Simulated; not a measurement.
# CdCl₂: n-type power factor against doping

CdCl₂ in the tetragonal space group P4̄m2, with a = 3.986 Å and c = 5.658 Å, at 600 K. The bands were computed in the unnamed code with PBEsol on 10 × 10 × 6 k-points. Transport follows from them with one relaxation time τ for all states and with bands that stay as they are when carriers are added.

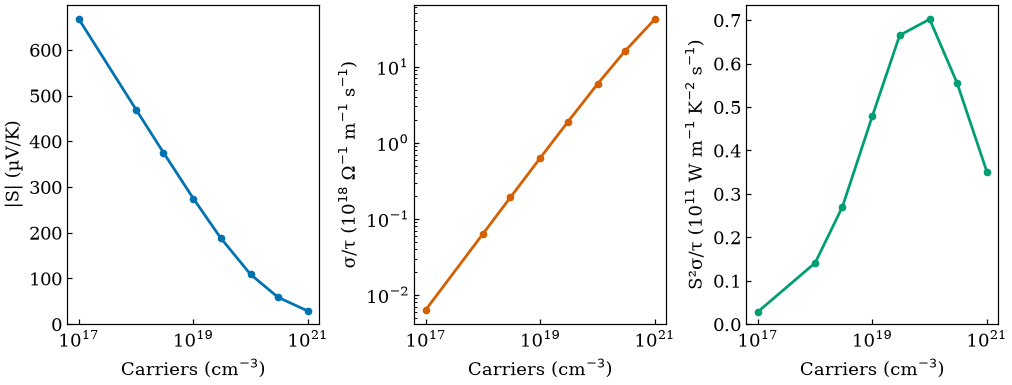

|S| falls with doping while the conductivity rises, so their combination S²σ has a best doping. Of the dopings shown, 10²⁰ cm⁻³ gives the largest S²σ/τ, 7.02 × 10¹⁰ W m⁻¹ K⁻² s⁻¹, with |S| = 109 µV/K. To turn this into a power factor one needs τ, which these bands don't give: with τ = 10 fs it would be 7.0 µW cm⁻¹ K⁻². Whether the crystal can be doped that far is another question. Spin–orbit coupling is left out. This is not the usual form of CdCl₂, which has the space group R3̄m.

Wall times in the study that this comes from, which may hold more runs than are used here (unnamed code, PBEsol, CdCl2, 3 atoms, cutoff 420 eV), all on 2 threads of Intel Xeon Platinum 8259CL at 2.50GHz (Skylake/Cascade Lake), shared host:

| run | k-mesh | dense mesh | runs | wall time |
| --- | --- | --- | --- | --- |
| SCF | 4×4×4 | – | 1 | 2.5 s |
| cell relaxation | 6×6×6 | – | 2 | 40 to 80 s each |
| SCF, dense-mesh levels and bands, from a saved state | 6×6×6 | 10×10×6 | 1 | 26 s |
| SCF and states at listed k-points, from a saved state | 6×6×6 | – | 1 | 14 s |
